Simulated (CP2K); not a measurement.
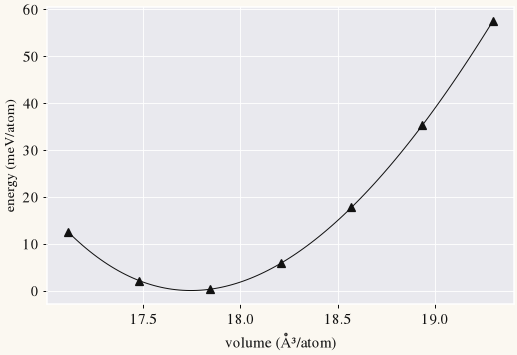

The plot gives the computed energy against volume for Au, space group Im-3m (No. 229).

Starting cell:
```xyz
1
Lattice="2.8705 0.0000 0.0000 -0.9568 2.7063 0.0000 -0.9568 -1.3532 2.3437" Properties=species:S:1:pos:R:3 pbc="T T T"
Au    0.0000    0.0000    0.0000
```

How it was computed, with CP2K 2026.2: DFT in Gaussian orbitals with a plane-wave density, no spin polarisation; energies at scaled volumes of the given cell, shape and fractions fixed, counted from the fit's minimum, third-order Birch-Murnaghan fit. Level: PBEsol.

k mesh 11×11×11; occupations Fermi–Dirac; smearing width 0.1 eV; potentials GTH PBE with UZH TZVP basis; density cutoff 6803 eV; program settings ngrids 4, basis sets Au TZVP-MOLOPT-PBE-GTH-q11, cutoff ry 500 Ry, rel cutoff ry 60 Ry.

From this curve and the settings, what does the calculation give for the pressure at the same points?

The pressure falls from 6.58 GPa at volume 17.11 Å³/atom to −10.77 GPa at 19.30 Å³/atom, and changes sign near 17.75 Å³/atom.

```json
{"volume (Å³/atom)": "17.11", "pressure (GPa)": "6.58"}
{"volume (Å³/atom)": "17.48", "pressure (GPa)": "2.59"}
{"volume (Å³/atom)": "17.84", "pressure (GPa)": "-0.89"}
{"volume (Å³/atom)": "18.21", "pressure (GPa)": "-3.91"}
{"volume (Å³/atom)": "18.57", "pressure (GPa)": "-6.53"}
{"volume (Å³/atom)": "18.94", "pressure (GPa)": "-8.80"}
{"volume (Å³/atom)": "19.30", "pressure (GPa)": "-10.77"}
```

Caveats: spin-orbit coupling left out, heavy elements.

Run time: the PBEsol equation of state behind this took 14 min of wall time on one thread of Arm Neoverse N1. The host was shared with other jobs.
